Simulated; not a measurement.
# Charge states of F_i in InF₃

An F interstitial, placed in a void with 5 neighbours (F_i) in InF₃ (R3̄c), in a supercell of 64 atoms, by r²SCAN, at geometries from PBEsol. Zero on the horizontal axis is the valence edge.

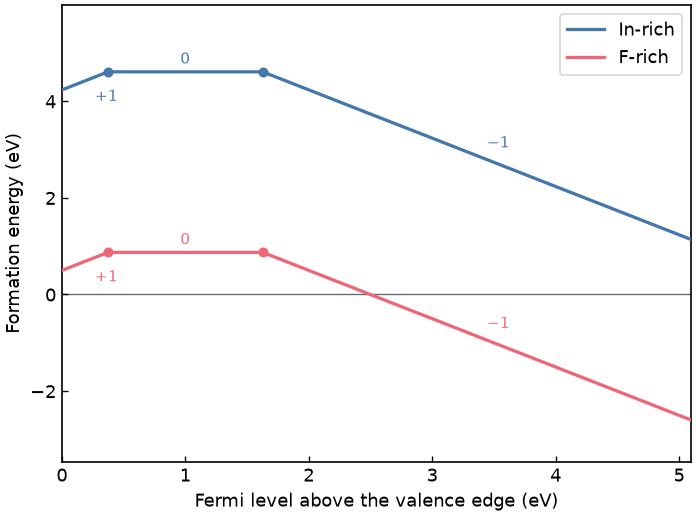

As the Fermi level rises through the gap, the lowest state goes +1 → 0 → −1. The transition levels are ε(+1/0) = 0.37 eV and ε(0/−1) = 1.63 eV above the valence edge. Going from In-rich to F-rich conditions lowers all formation energies by 3.74 eV and leaves the transition levels where they are. Under F-rich conditions the energy falls below zero for some positions of the Fermi level, where the crystal would take up the defect by itself. Compounds other than the host aren't considered in these limits. Charge states from +1 to −1 were run. Only this site was run; in some charge states another one may be lower. The corrections for finite cell size reach 0.37 eV. The gap is 5.10 eV in r²SCAN, as a rule still less than the measured one.

Values given without a source come from calculations.

Measured cost of this study's runs, whether or not they are used above, all on 4 threads of Intel Xeon 6975P-C (Granite Rapids), shared host:

| run | level | formula | atoms | charge | k-mesh | cutoff | wall time |
| --- | --- | --- | --- | --- | --- | --- | --- |
| SCF | r2SCAN | In16F49 | 65 | -1 | 1×1×1 | 500 eV | 30 s |
| SCF | r2SCAN, spin-polarised | In16F49 | 65 | 0 | 1×1×1 | 500 eV | 84 s |
| SCF | r2SCAN | In16F49 | 65 | +1 | 1×1×1 | 500 eV | 36 s |
| SCF | r2SCAN, spin-polarised | In16F49 | 65 | +1 | 1×1×1 | 500 eV | 89 s |
| SCF and bands | r2SCAN | InF3 | 8 | 0 | 2×2×2 | 500 eV | 6.8 s |
| place-levels (post-processing) | r2SCAN | In16F49 | 65 | 0 | – | – | 0.22 s |

Each time is that of one step. Some steps read the files of earlier runs, which need not all be listed here.
